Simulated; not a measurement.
# A sum rule for GaS

GaS (space group P6₃/mmc, No. 194); a = 3.585 Å and c = 15.500 Å. The response was computed with PBE, for independent particles, on a mesh of 9 × 9 × 2 k-points, with Gaussian lines of 0.17 eV full width. The field points along the optic axis.

By the Kramers–Kronig relation, ε₂ at all energies fixes ε₁ at zero, which with the ions held still is ε∞.

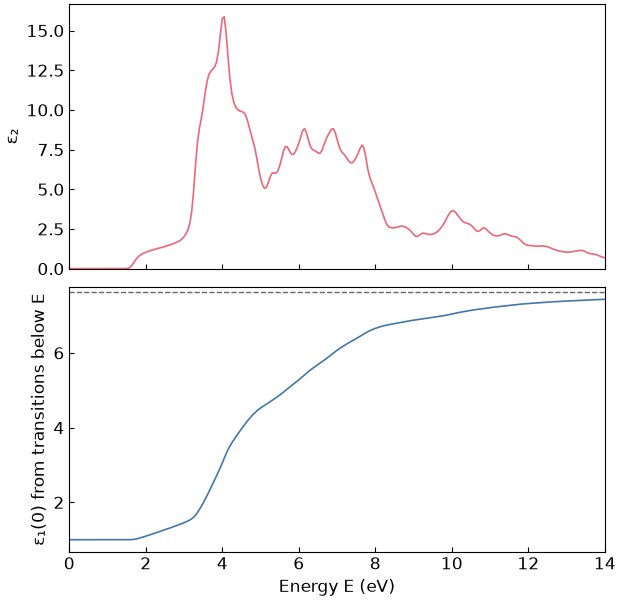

The lower curve adds up the transitions by ε₁(0) = 1 + (2/π) ∫ ε₂(E)/E dE, from zero to the energy on the axis. The dashed line marks where the run's own curve of ε₁ starts, 7.64. Half of what exceeds 1 is reached at 4.8 eV; transitions above 8 eV add 0.98. The integral ends at 7.43, so a small part comes from transitions beyond the plot. Weighted with E instead of 1/E, the same integral counts electrons: up to 14 eV it comes to 7.0 electrons for each GaS.

Without local fields ε∞ as a rule comes out larger than with them. The attraction between electron and hole is left out; it would move strength to lower energies. PBE as a rule gives too small a gap, and with it too large a dielectric constant.

Cost of the run (SCF and optical response, PBE, GaS, 8 atoms, k-mesh 7×7×2, cutoff 420 eV, dense mesh 9×9×2): 2.6 min of wall time on 4 threads of Arm Neoverse V1, shared host.
